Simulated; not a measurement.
# SmHfBr: from a guess to a relaxed structure, part 2 of 4

The task: take a trial cell of SmHfBr to zero force and stress.

DFT PBE, scalar-relativistic, plane waves, PAW; 4f electrons in the core of a trivalent norm-conserving potential.

### Step 3. Coarse relaxation

input.yaml reads:

```yaml
crystal:
  lattice:
    - [4.53796346, 0.0, 0.0]
    - [-2.26898173, 3.92999164, 0.0]
    - [0.0, 0.0, 5.45038055]
  atoms:
    - { symbol: Sm, position: [0.66666667, 0.33333333, 0.5] }
    - { symbol: Hf, position: [0.33333333, 0.66666667, 0.5] }
    - { symbol: Br, position: [0.0, 0.0, 0.0] }
basis:
  ecutwfc: 690
kpoints:
  mp_grid: { grid: [6, 6, 4] }
hamiltonian:
  xc: pbe
  pseudopotentials:
    kind: paw
    paw: { Sm: "pseudopotentials/pbe/nc/lanthanide_3plus/Sm.nc.paw" }
scf:
  occupations: { method: gaussian, width: 0.1 }
  lower_state_search: "off"
output:
  forces: true
  stress: true
  eigenvalues: true
relax:
  adjacent_minimum: "off"
  f_tol: 0.04
  max_steps: 70
  cell: { stress_tol: 0.4 }
```

Launch:

```
$ dft run input.yaml --threads 1 --pin off --max-ram 2560MiB --backend cpu --events-out ev --progress --plain --runs-dir out
```

Log:

```text
Warning: RAYON_NUM_THREADS=1 ignored (pool sized by the plan → 1); use --threads N
Sm: read from a norm-conserving record beside PAW files; such a site has no one-centre terms, and under a hybrid no exact exchange with its core (scaled_semilocal), whatever hamiltonian.pseudopotentials.frozen_core_exchange says
Engine: dft, aarch64-unknown-linux-gnu
Pseudopotentials: kind: paw
Pseudopotential: Sm, nc, valence charge 11, recommended cutoff 680.284656 eV (normal), <dir>
Pseudopotential: Hf, paw, valence charge 26, recommended cutoff 420 eV (normal), Hf.paw
Pseudopotential: Br, paw, valence charge 7, recommended cutoff 420 eV (normal), Br.paw
Functional definition: PBE
  parameter kappa = 0.804
  parameter beta = 0.06672455060314922
  exchange = pbe_x(kappa = kappa, mu = beta*pi^2/3)
  correlation = pbe_c(beta = beta)
Crystal: 3 atoms, lattice volume = 97.203 Å³
Basis set: ecut = 690 eV, 4019 PW (Γ), exchange–correlation on 80×80×96 points (8 copies of the dense FFT grid, shifted against one another)
Bands: 27, of which v1, the nominal top of the filled ones, is band 22 counted from 1 (21 counted from 0)
Symmetry: 12 space group operations
Space group: P-6m2 (ITA 187), of the structure as read, at distance tolerance 4.6e-5 Å
k-points: 21 of 144 (time reversal used)
Non-local potential: Sm, projectors of the file, l = 0: 2, l = 1: 2, l = 2: 2, l = 3: 1
Non-local potential: Hf, projectors of the file, l = 0: 3, l = 1: 2, l = 2: 2, l = 3: 3
Non-local potential: Br, projectors of the file, l = 0: 2, l = 1: 2, l = 2: 2
PAW form: soft (Blöchl's): semilocal exchange-correlation on the pseudo side does not see the compensation charge
PAW one-centre angular grid: Hf, 590 points (default); XC on 64 Gauss nodes
PAW one-centre angular grid: Br, 110 points (default); XC on 64 Gauss nodes
Initial density: superposition of atomic densities (chi_scale 0.1, normalization cell, long waves kept (reshape's long-wave potential 0.01 eV rms))
Initial wavefunctions: pseudopotential atomic-orbital guess
Functional: x = pbe(κ = 0.804, μ = 0.2195149727645171), c = pbe(β = 0.06672455060314922)
SCF iter   1: F=—  HF=-19605.174920 eV  |F-HF|=—  |Δ(HF+E_count)|=         —  Δρ=1.73e-1  dr2=1.25e2  ethr=3.10e-3  ⟨swp⟩=5.9  Hψ=2290  notcnv=0
preconditioner: auto → Kerker (q_TF=auto, 2.391 Å⁻¹)  [metal: Δε(μ)=0.033 eV  Ē_g=10.622 eV  σ=0.100 eV  W_gap=0.19  n_scr=22 (ndim 8)  ℏωp=19.9 eV  f_vac=0.002  D(μ)=3.54/eV (n_scr^D=22)]
SCF iter   2: F=—  HF=-19593.640449 eV  |F-HF|=—  |Δ(HF+E_count)|=    1.15e1  Δρ=7.68e-2  dr2=2.46e1  ethr=3.10e-3  ⟨swp⟩=3.6  Hψ=1245  notcnv=0  defer=11
SCF iter   3: F=—  HF=-19590.698937 eV  |F-HF|=—  |Δ(HF+E_count)|=    2.94e0  Δρ=2.67e-2  dr2=2.09e0  ethr=3.10e-3  ⟨swp⟩=5.1  Hψ=1707  notcnv=0  defer=4
SCF iter   4: F=—  HF=-19590.353761 eV  |F-HF|=—  |Δ(HF+E_count)|=   3.45e-1  Δρ=1.52e-2  dr2=7.51e-1  ethr=3.10e-3  ⟨swp⟩=3.0  Hψ=1153  notcnv=0  defer=1
SCF iter   5: F=—  HF=-19590.247321 eV  |F-HF|=—  |Δ(HF+E_count)|=   1.06e-1  Δρ=8.16e-3  dr2=2.34e-1  ethr=1.71e-3  ⟨swp⟩=3.5  Hψ=1271  notcnv=0  defer=1
SCF iter   6: F=—  HF=-19590.140809 eV  |F-HF|=—  |Δ(HF+E_count)|=   1.07e-1  Δρ=4.50e-3  dr2=3.75e-2  ethr=5.32e-4  ⟨swp⟩=3.0  Hψ=1396  notcnv=0  defer=4
SCF iter   7: F=—  HF=-19590.147033 eV  |F-HF|=—  |Δ(HF+E_count)|=   6.22e-3  Δρ=1.38e-3  dr2=4.15e-3  ethr=8.52e-5  ⟨swp⟩=2.0  Hψ=884  notcnv=0  defer=4
SCF iter   8: F=—  HF=-19590.149013 eV  |F-HF|=—  |Δ(HF+E_count)|=   1.98e-3  Δρ=5.98e-4  dr2=5.20e-4  ethr=9.44e-6  ⟨swp⟩=2.9  Hψ=995  notcnv=0  defer=4
SCF iter   9: F=—  HF=-19590.149319 eV  |F-HF|=—  |Δ(HF+E_count)|=   3.06e-4  Δρ=1.78e-4  dr2=6.05e-5  ethr=1.18e-6  ⟨swp⟩=2.3  Hψ=863  notcnv=0  defer=4
SCF iter  10: F=—  HF=-19590.149418 eV  |F-HF|=—  |Δ(HF+E_count)|=   9.91e-5  Δρ=5.08e-5  dr2=4.84e-6  ethr=1.38e-7  ⟨swp⟩=2.0  Hψ=835  notcnv=0  defer=4
SCF iter  11: F=—  HF=-19590.149422 eV  |F-HF|=—  |Δ(HF+E_count)|=   3.49e-6  Δρ=1.66e-5  dr2=5.21e-7  ethr=1.10e-8  ⟨swp⟩=2.9  Hψ=1004  notcnv=0  defer=4
SCF iter  12: F=-19590.149422 eV  HF=-19590.149422 eV  |F-HF|=7.55e-8  |Δ(HF+E_count)|=   5.07e-7  Δρ=6.83e-6  dr2=7.31e-8  ethr=2.27e-10  ⟨swp⟩=10.3  Hψ=3312  notcnv=0
SCF 1 converged in 12 iterations: F = -19590.149422 eV  dr2 = 7.31e-8
relax step   1: F+E_penalty+E_count = -19590.14942243 eV  Δ(F+E_penalty+E_count) = +0.000e0 eV  max|allowed force component| = 2.344e-16 eV/Å  Δτ_max = 0.0000 Å  P = +5.594 GPa  Ω = 97.203 Å³  (12 SCF iters, dr2 threshold 1.00e-7 eV, accepted)
Crystal: 3 atoms, lattice volume = 103.660 Å³
Basis set: ecut = 690 eV, 4241 PW (Γ), exchange–correlation on 80×80×96 points (8 copies of the dense FFT grid, shifted against one another)
Initial density: handed on by an earlier stage of this run
Initial wavefunctions: those handed on with the density
iter 1 solved again at ethr=6.87e-4 eV; its pass at ethr=3.10e-3 eV (dr2=3.02e-1 eV) is discarded
SCF iter   1: F=—  HF=-19590.764783 eV  |F-HF|=—  |Δ(HF+E_count)|=         —  Δρ=9.45e-3  dr2=3.02e-1  ethr=6.87e-4  ⟨swp⟩=1.3  Hψ=3601  notcnv=0
preconditioner: auto → LDOS  [metal: Δε(μ)=0.001 eV  Ē_g=11.705 eV  σ=0.100 eV  W_gap=0.01  n_scr=20 (ndim 8)  ℏωp=21.3 eV  f_vac=0.050  D(μ)=5.66/eV (n_scr^D=58)  β→1.0]
SCF iter   2: F=—  HF=-19590.693398 eV  |F-HF|=—  |Δ(HF+E_count)|=   7.14e-2  Δρ=5.72e-3  dr2=3.67e-2  ethr=6.87e-4  ⟨swp⟩=2.4  Hψ=907  notcnv=0
SCF iter   3: F=—  HF=-19590.693034 eV  |F-HF|=—  |Δ(HF+E_count)|=   3.64e-4  Δρ=2.12e-3  dr2=1.19e-2  ethr=8.35e-5  ⟨swp⟩=2.4  Hψ=1263  notcnv=0
SCF iter   4: F=—  HF=-19590.693388 eV  |F-HF|=—  |Δ(HF+E_count)|=   3.54e-4  Δρ=1.30e-3  dr2=4.84e-3  ethr=2.71e-5  ⟨swp⟩=3.6  Hψ=1189  notcnv=0
SCF iter   5: F=—  HF=-19590.691470 eV  |F-HF|=—  |Δ(HF+E_count)|=   1.92e-3  Δρ=4.50e-4  dr2=3.19e-4  ethr=1.10e-5  ⟨swp⟩=2.6  Hψ=990  notcnv=0
SCF iter   6: F=—  HF=-19590.691518 eV  |F-HF|=—  |Δ(HF+E_count)|=   4.86e-5  Δρ=1.74e-4  dr2=4.81e-5  ethr=7.26e-7  ⟨swp⟩=2.1  Hψ=838  notcnv=0
SCF iter   7: F=—  HF=-19590.691602 eV  |F-HF|=—  |Δ(HF+E_count)|=   8.40e-5  Δρ=6.62e-5  dr2=6.26e-6  ethr=1.09e-7  ⟨swp⟩=2.2  Hψ=914  notcnv=0
SCF iter   8: F=—  HF=-19590.691602 eV  |F-HF|=—  |Δ(HF+E_count)|=   1.39e-7  Δρ=2.76e-5  dr2=1.06e-6  ethr=1.42e-8  ⟨swp⟩=2.0  Hψ=893  notcnv=0
SCF iter   9: F=-19590.691602 eV  HF=-19590.691602 eV  |F-HF|=4.13e-8  |Δ(HF+E_count)|=   1.49e-7  Δρ=8.27e-6  dr2=8.59e-8  ethr=6.82e-10  ⟨swp⟩=7.2  Hψ=2933  notcnv=0
SCF 2 converged in 9 iterations: F = -19590.691602 eV  dr2 = 8.59e-8
relax step   2: F+E_penalty+E_count = -19590.69160208 eV  Δ(F+E_penalty+E_count) = -5.422e-1 eV  max|allowed force component| = 3.392e-16 eV/Å  Δτ_max = 0.0000 Å  P = +2.067 GPa  Ω = 103.660 Å³  energy of the carried Pulay correction = -9.358e-5 eV  (9 SCF iters, dr2 threshold 3.00e-7 eV, accepted)
Crystal: 3 atoms, lattice volume = 105.671 Å³
Basis set: ecut = 690 eV, 4329 PW (Γ), exchange–correlation on 80×80×96 points (8 copies of the dense FFT grid, shifted against one another)
iter 1 solved again at ethr=1.20e-4 eV; its pass at ethr=3.10e-3 eV (dr2=5.30e-2 eV) is discarded
SCF iter   1: F=—  HF=-19591.010714 eV  |F-HF|=—  |Δ(HF+E_count)|=         —  Δρ=5.04e-3  dr2=5.37e-2  ethr=1.20e-4  ⟨swp⟩=2.0  Hψ=3760  notcnv=0
preconditioner: auto → LDOS  [metal: Δε(μ)=0.004 eV  Ē_g=11.717 eV  σ=0.100 eV  W_gap=0.02  n_scr=20 (ndim 8)  ℏωp=21.1 eV  f_vac=0.018  D(μ)=11.01/eV (n_scr^D=144)  β→1.0]
SCF iter   2: F=—  HF=-19591.002626 eV  |F-HF|=—  |Δ(HF+E_count)|=   8.09e-3  Δρ=3.75e-3  dr2=1.56e-2  ethr=1.20e-4  ⟨swp⟩=2.0  Hψ=1071  notcnv=0
SCF iter   3: F=—  HF=-19591.000973 eV  |F-HF|=—  |Δ(HF+E_count)|=   1.65e-3  Δρ=1.16e-3  dr2=3.19e-3  ethr=3.55e-5  ⟨swp⟩=2.8  Hψ=1101  notcnv=0
SCF iter   4: F=—  HF=-19591.000885 eV  |F-HF|=—  |Δ(HF+E_count)|=   8.74e-5  Δρ=8.02e-4  dr2=1.63e-3  ethr=7.25e-6  ⟨swp⟩=3.0  Hψ=1118  notcnv=0
SCF iter   5: F=—  HF=-19591.000364 eV  |F-HF|=—  |Δ(HF+E_count)|=   5.22e-4  Δρ=4.01e-4  dr2=4.07e-4  ethr=3.71e-6  ⟨swp⟩=3.0  Hψ=939  notcnv=0
SCF iter   6: F=—  HF=-19591.000402 eV  |F-HF|=—  |Δ(HF+E_count)|=   3.83e-5  Δρ=1.73e-4  dr2=6.08e-5  ethr=9.25e-7  ⟨swp⟩=2.1  Hψ=856  notcnv=0
SCF iter   7: F=—  HF=-19591.000491 eV  |F-HF|=—  |Δ(HF+E_count)|=   8.93e-5  Δρ=8.34e-5  dr2=1.13e-5  ethr=1.38e-7  ⟨swp⟩=2.0  Hψ=835  notcnv=0
SCF iter   8: F=—  HF=-19591.000490 eV  |F-HF|=—  |Δ(HF+E_count)|=   1.01e-6  Δρ=4.05e-5  dr2=2.84e-6  ethr=2.56e-8  ⟨swp⟩=2.2  Hψ=979  notcnv=0
SCF iter   9: F=—  HF=-19591.000490 eV  |F-HF|=—  |Δ(HF+E_count)|=   1.89e-7  Δρ=2.05e-5  dr2=5.91e-7  ethr=6.45e-9  ⟨swp⟩=2.0  Hψ=889  notcnv=0
SCF iter  10: F=-19591.000490 eV  HF=-19591.000490 eV  |F-HF|=1.99e-7  |Δ(HF+E_count)|=   1.08e-7  Δρ=1.13e-5  dr2=2.58e-7  ethr=6.82e-10  ⟨swp⟩=6.1  Hψ=2746  notcnv=0
SCF 3 converged in 10 iterations: F = -19591.000490 eV  dr2 = 2.58e-7
relax step   3: F+E_penalty+E_count = -19591.00048969 eV  Δ(F+E_penalty+E_count) = -3.089e-1 eV  max|allowed force component| = 1.480e-16 eV/Å  Δτ_max = 0.0000 Å  P = +0.448 GPa  Ω = 105.671 Å³  energy of the carried Pulay correction = -1.329e-4 eV  (10 SCF iters, dr2 threshold 3.00e-7 eV, accepted)
[... from here on, the SCF cycles and remarks between the steps are left out ...]
relax step   4: F+E_penalty+E_count = -19591.28139033 eV  Δ(F+E_penalty+E_count) = -2.809e-1 eV  max|allowed force component| = 1.480e-16 eV/Å  Δτ_max = 0.0000 Å  P = -0.259 GPa  Ω = 104.302 Å³  energy of the carried Pulay correction = -1.300e-4 eV  (8 SCF iters, dr2 threshold 3.00e-7 eV, accepted)
relax step   5: F+E_penalty+E_count = -19591.60282874 eV  Δ(F+E_penalty+E_count) = -3.214e-1 eV  max|allowed force component| = 1.419e-16 eV/Å  Δτ_max = 0.0000 Å  P = -0.978 GPa  Ω = 101.756 Å³  energy of the carried Pulay correction = -1.115e-4 eV  (8 SCF iters, dr2 threshold 3.00e-7 eV, accepted)
relax step   6: F+E_penalty+E_count = -19591.94542528 eV  Δ(F+E_penalty+E_count) = -3.426e-1 eV  max|allowed force component| = 3.146e-16 eV/Å  Δτ_max = 0.0000 Å  P = -1.670 GPa  Ω = 98.237 Å³  energy of the carried Pulay correction = -7.912e-5 eV  (9 SCF iters, dr2 threshold 3.00e-7 eV, accepted)
relax step   7: F+E_penalty+E_count = -19592.30558822 eV  Δ(F+E_penalty+E_count) = -3.602e-1 eV  max|allowed force component| = 7.864e-17 eV/Å  Δτ_max = 0.0000 Å  P = -2.295 GPa  Ω = 94.150 Å³  energy of the carried Pulay correction = -3.707e-5 eV  (10 SCF iters, dr2 threshold 3.00e-7 eV, accepted)
relax step   8: F+E_penalty+E_count = -19592.70093165 eV  Δ(F+E_penalty+E_count) = -3.953e-1 eV  max|allowed force component| = 2.220e-16 eV/Å  Δτ_max = 0.0000 Å  P = -2.608 GPa  Ω = 89.350 Å³  energy of the carried Pulay correction = +1.767e-5 eV  (9 SCF iters, dr2 threshold 3.00e-7 eV, accepted)
relax step   9: F+E_penalty+E_count = -19593.04087537 eV  Δ(F+E_penalty+E_count) = -3.399e-1 eV  max|allowed force component| = 4.009e-17 eV/Å  Δτ_max = 0.0000 Å  P = -1.886 GPa  Ω = 84.100 Å³  energy of the carried Pulay correction = +8.299e-5 eV  (9 SCF iters, dr2 threshold 3.00e-7 eV, accepted)
relax step  10: F+E_penalty+E_count = -19593.17437897 eV  Δ(F+E_penalty+E_count) = -1.335e-1 eV  max|allowed force component| = 8.327e-17 eV/Å  Δτ_max = 0.0000 Å  P = +1.311 GPa  Ω = 78.175 Å³  energy of the carried Pulay correction = +1.644e-4 eV  (9 SCF iters, dr2 threshold 3.00e-7 eV, accepted)
relax step  11: F+E_penalty+E_count = -19593.18205531 eV  Δ(F+E_penalty+E_count) = -7.676e-3 eV  max|allowed force component| = 5.551e-17 eV/Å  Δτ_max = 0.0000 Å  P = -0.461 GPa  Ω = 81.276 Å³  energy of the carried Pulay correction = +1.152e-4 eV  (8 SCF iters, dr2 threshold 3.00e-7 eV, accepted)
relax step  12: F+E_penalty+E_count = -19593.18338803 eV  Δ(F+E_penalty+E_count) = -1.333e-3 eV  max|allowed force component| = 1.103e-16 eV/Å  Δτ_max = 0.0000 Å  P = +0.068 GPa  Ω = 80.308 Å³  energy of the carried Pulay correction = +1.303e-4 eV  (7 SCF iters, dr2 threshold 3.00e-7 eV, accepted)
relax step  13: F+E_penalty+E_count = -19593.20712931 eV  Δ(F+E_penalty+E_count) = -2.374e-2 eV  max|allowed force component| = 1.156e-16 eV/Å  Δτ_max = 0.0000 Å  P = +0.465 GPa  Ω = 80.308 Å³  stress off target by 6.73e-1 GPa  SCF on the basis re-selected at this cell (its energy is not comparable with the rows above)  (5 SCF iters)
relax step  14: F+E_penalty+E_count = -19593.20942005 eV  Δ(F+E_penalty+E_count) = -2.291e-3 eV  max|allowed force component| = 1.214e-16 eV/Å  Δτ_max = 0.0000 Å  P = +0.035 GPa  Ω = 81.478 Å³  energy of the carried Pulay correction = -1.155e-5 eV  (7 SCF iters, dr2 threshold 3.00e-7 eV, accepted)
iter 1 solved again at ethr=1.38e-8 eV; its pass at ethr=3.10e-3 eV (dr2=6.06e-6 eV) is discarded
SCF iter   1: F=—  HF=-19593.209432 eV  |F-HF|=—  |Δ(HF+E_count)|=         —  Δρ=9.64e-6  dr2=9.16e-8  ethr=1.38e-8  ⟨swp⟩=5.9  Hψ=4679  notcnv=0
preconditioner: auto → Kerker (q_TF=auto, 2.462 Å⁻¹)  [metal: Δε(μ)=0.022 eV  Ē_g=12.180 eV  σ=0.100 eV  W_gap=0.12  n_scr=26 (ndim 8)  ℏωp=24.0 eV  f_vac=0.000  D(μ)=5.28/eV (n_scr^D=56)]
SCF iter   2: F=—  HF=-19593.209436 eV  |F-HF|=—  |Δ(HF+E_count)|=   4.21e-6  Δρ=6.68e-6  dr2=5.44e-8  ethr=2.08e-10  ⟨swp⟩=3.1  Hψ=1140  notcnv=0
SCF iter   3: F=—  HF=-19593.209436 eV  |F-HF|=—  |Δ(HF+E_count)|=  7.28e-10  Δρ=3.75e-6  dr2=2.45e-8  ethr=1.24e-10  ⟨swp⟩=2.5  Hψ=1007  notcnv=0
SCF iter   4: F=—  HF=-19593.209436 eV  |F-HF|=—  |Δ(HF+E_count)|=   3.20e-9  Δρ=1.26e-6  dr2=2.30e-9  ethr=5.56e-11  ⟨swp⟩=2.3  Hψ=948  notcnv=0
SCF iter   5: F=-19593.209436 eV  HF=-19593.209436 eV  |F-HF|=2.18e-11  |Δ(HF+E_count)|=  4.55e-10  Δρ=2.60e-7  dr2=8.76e-11  ethr=4.36e-12  ⟨swp⟩=6.4  Hψ=2511  notcnv=0
SCF 15 converged in 5 iterations: F = -19593.209436 eV  dr2 = 8.76e-11
relax step  15: F+E_penalty+E_count = -19593.20943596 eV  Δ(F+E_penalty+E_count) = -1.591e-5 eV  max|allowed force component| = 1.307e-16 eV/Å  Δτ_max = 0.0000 Å  P = +0.035 GPa  Ω = 81.478 Å³  stress off target by 2.96e-1 GPa  SCF on the basis re-selected at this cell (its energy is not comparable with the rows above)  (5 SCF iters)
basis re-selected at this cell: Δ(F+E_penalty+E_count) = -1.591e-5 eV, ΔP = +0.001 GPa vs the last step (what re-selecting the basis moved, of the pressure what is left beyond the Pulay correction that the steps carried, after the strain that the cell walked since its last selection, with what the two solves' SCF thresholds leave and, on support functions, any second-order correction that the steps lacked; it is no measure of the basis error at this ecutwfc). This SCF's stress stands 2.96e-1 GPa from its target on what of the cell is left free (relax.cell.stress_tol is 4.00e-1 GPa) and its largest allowed force component is 1.31e-16 eV/Å (relax.f_tol is 4.00e-2 eV/Å): within both
SCF converged after 5 iterations
Free energy (F): -19593.209436 eV
Harris-Foulkes:  -19593.209436 eV  (|F-HF|=2.18e-11)
Internal energy: -19593.183040 eV  (E = F + TS)
E sigma→0 (E₀):  -19593.196238 eV
Entropy (-TS):   -0.026396 eV (-8.799 meV/atom)
Fermi energy:    12.067947 eV
--- Per-component energies (eV) ---
  E_band       = -227.625631
  E_kinetic    = 817.306252
  E_local      = -7614.649201  (includes V_loc(G=0)·N_el)
  E_nonlocal   = -1140.905909
  E_hartree    = 3427.887161
  E_xc         = -834.730749
  E_vxc        = -554.776764  (∫ρ·V_xc dr)
  E_paw        = -9174.753422  (= ΣΔE_a)
  E_vpaw       = 1409.625185  (= ΣTr[D̂ρ^β])
  E_aug_tail   = 0.000000  (compensation charges beyond the density's cutoff)
  E_ewald      = -5073.337172
  E_smearing   = -0.026396  (= −TS)
  E_closure    = -0.000000  (closes the sum)
  Σ components = -19593.209436   (vs F -19593.209436, Δ=0.00e0)
--- Forces (eV/Å), atoms counted from 1 ---
  atom   1  Sm    -0.00000000     0.00000000     0.00000000
  atom   2  Hf    -0.00000000     0.00000000    -0.00000000
  atom   3  Br     0.00000000    -0.00000000     0.00000000
  max |Σ_I F_I| component: 1.08e-16 eV/Å
--- Stress (GPa, compression-positive) ---
       -0.094815       0.000000      -0.000000
        0.000000      -0.094815      -0.000000
        0.000000      -0.000000       0.295715
  P = ⅓ Tr σ = 0.0354 GPa (0.354 kbar)
--- Band table (eV; the first three rows and the last of 21) ---
  k-point 0: bands = ["-50.5627", "-29.0004", "-19.2384", "-19.2384", "-18.9199", "-8.4780", "-8.4780", "-7.6988", "-4.3118", "-0.5473", "-0.5467", "-0.5447", "-0.5447", "-0.5328", "-0.5328", "-0.5074", "6.9519", "6.9519", "8.1734", "10.6339", "11.2275", "11.6299", "12.4993", "12.4993", "14.7329", "14.7329", "15.0303"]
  k-point 1: bands = ["-50.5526", "-28.9252", "-19.2166", "-19.2166", "-19.1298", "-8.4820", "-8.3827", "-8.3827", "-3.9110", "-0.5472", "-0.5462", "-0.5373", "-0.5373", "-0.5310", "-0.5310", "-0.5304", "7.4165", "7.4165", "7.5389", "10.0566", "11.6665", "11.6665", "12.6442", "13.6828", "13.6828", "14.1497", "14.1497"]
  k-point 2: bands = ["-50.5424", "-28.8484", "-19.3327", "-19.1947", "-19.1947", "-9.1713", "-8.2842", "-8.2842", "-3.4427", "-0.5500", "-0.5474", "-0.5457", "-0.5419", "-0.5419", "-0.5167", "-0.5167", "5.8337", "8.0151", "8.0151", "10.6557", "10.6557", "12.0566", "12.9167", "12.9167", "13.4050", "13.8610", "13.8610"]
  k-point 20: bands = ["-50.5424", "-28.8494", "-19.3323", "-19.1963", "-19.1886", "-9.1656", "-8.3025", "-8.2801", "-3.4746", "-0.5515", "-0.5470", "-0.5446", "-0.5409", "-0.5401", "-0.5171", "-0.5163", "6.1478", "7.6050", "7.8188", "10.5646", "11.5775", "12.4571", "12.5717", "12.8485", "13.1627", "14.1187", "14.5857"]
--- Relaxed structure (13 steps of the walk, 13 accepted, 2 SCFs on fresh bases) ---
  F+E_penalty+E_count = -19593.20943596 eV   max|allowed force component| = 1.307e-16 eV/Å   (the final SCF, on the basis selected at the relaxed cell)
  cell:  # Å, volume = 81.4781 Å³
    - [5.45863521558813, 0.0, 0.0]
    - [-2.729317607794065, 4.727316766691667, 0.0]
    - [0.0, 0.0, 3.15749223877666]
  atoms:
    - { symbol: Sm, position: [0.6666666666666666, 0.3333333333333333, 0.5] }
    - { symbol: Hf, position: [0.3333333333333333, 0.6666666666666666, 0.5] }
    - { symbol: Br, position: [5.799143295552678e-34, 1.555939079589672e-33, 0.0] }
```

Run time: 2.7 min. Hardware: 1 thread of Arm Neoverse V2, shared host; peak memory 0.4 GiB.

The steps of the relaxation:

| step | E - E(step 1) (eV/cell) | largest force component (eV/Å) | pressure (GPa) | volume (Å³) |
| --- | --- | --- | --- | --- |
| 1 | 0.0000 | 0.0000 | 5.59 | 97.20 |
| 2 | -0.5422 | 0.0000 | 2.07 | 103.66 |
| 3 | -0.8511 | 0.0000 | 0.45 | 105.67 |
| 4 | -1.1320 | 0.0000 | -0.26 | 104.30 |
| 5 | -1.4534 | 0.0000 | -0.98 | 101.76 |
| 6 | -1.7960 | 0.0000 | -1.67 | 98.24 |
| 7 | -2.1562 | 0.0000 | -2.29 | 94.15 |
| 8 | -2.5515 | 0.0000 | -2.61 | 89.35 |
| 9 | -2.8915 | 0.0000 | -1.89 | 84.10 |
| 10 | -3.0250 | 0.0000 | 1.31 | 78.17 |
| 11 | -3.0326 | 0.0000 | -0.46 | 81.28 |
| 12 | -3.0340 | 0.0000 | 0.07 | 80.31 |
| 13 | -3.0577 | 0.0000 | 0.46 | 80.31 |
| 14 | -3.0600 | 0.0000 | 0.03 | 81.48 |
| 15 | -3.0600 | 0.0000 | 0.04 | 81.48 |

Step 1 is the start. Steps 13, 15 each repeat the geometry before them on a plane-wave basis chosen anew, so the energy can jump there without any move.

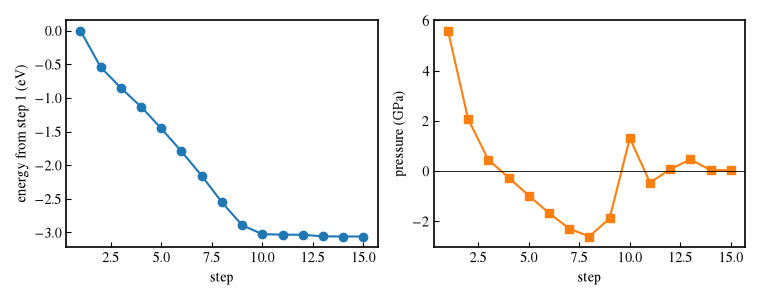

Energy and pressure along the relaxation.

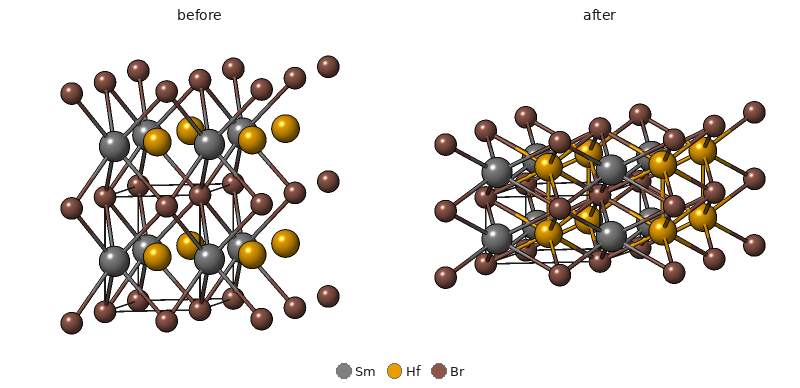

Before and after, at one scale.

|  | before | after | change |
| --- | --- | --- | --- |
| a (Å) | 4.538 | 5.459 | +20.3 % |
| b (Å) | 4.538 | 5.459 | +20.3 % |
| c (Å) | 5.450 | 3.157 | -42.1 % |
| volume (Å³/atom) | 32.40 | 27.16 | -16.2 % |
| shortest distance (Å) | 2.620 | 3.152 | +20.3 % |
| space group (0.01 Å) | P-6m2 | P-6m2 | same |

Forces and stress were held to the start's 12 operations: a distortion of lower symmetry was not tested.

(Part 2 of 4 ends here.)
